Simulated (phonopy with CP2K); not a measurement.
# Vibrational modes of ZnF₂

ZnF₂ (space group P4₂/mnm, No. 136), a = 4.591 Å and c = 3.075 Å. Drawn are two of the zone-centre modes. The arrows give direction and relative size of each atom's displacement. Modes computed with LDA in CP2K and phonopy from the forces in 1 × 1 × 1 supercells with displaced atoms (4 × 4 × 6 k-points for the unit cell).

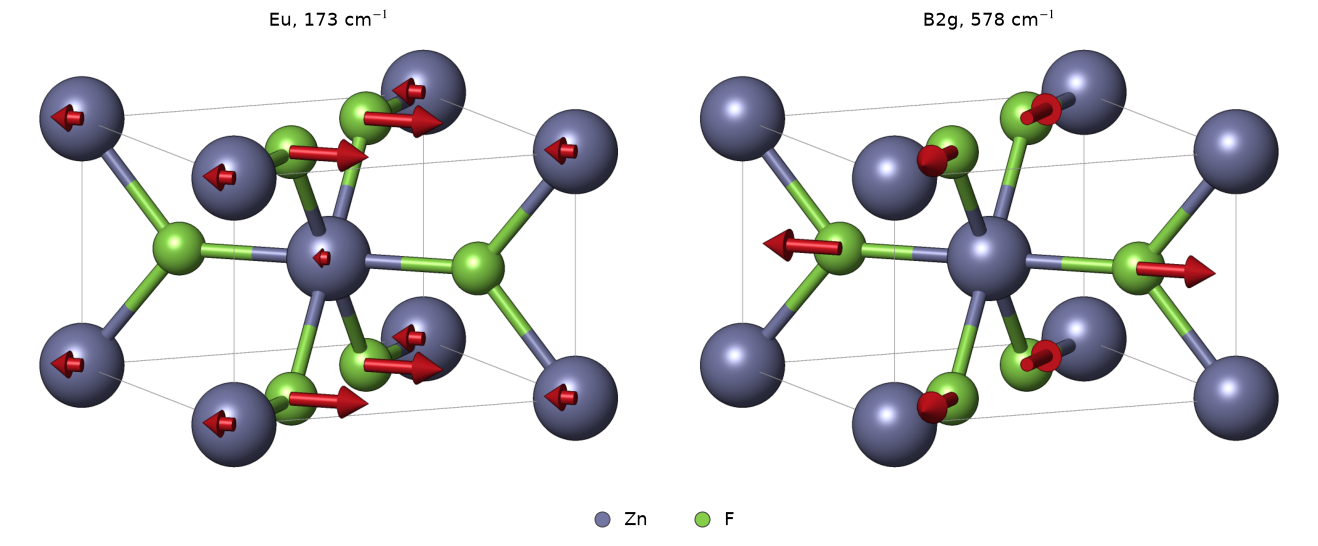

- The Eu mode at 173 cm⁻¹ is twofold, so the motion can also point elsewhere; in it F has 74 % of the kinetic energy.
- The B2g mode at 578 cm⁻¹: the Zn atoms stay at rest and the F atoms move.

The run (CP2K, forces on displaced supercells, LDA, ZnF2, 6 atoms, k-mesh 4×4×6, basis DZVP-MOLOPT-SR-GTH, supercell 1×1×1) took 57 s on 4 threads of Intel Xeon Platinum 8488C (Sapphire Rapids), shared host.
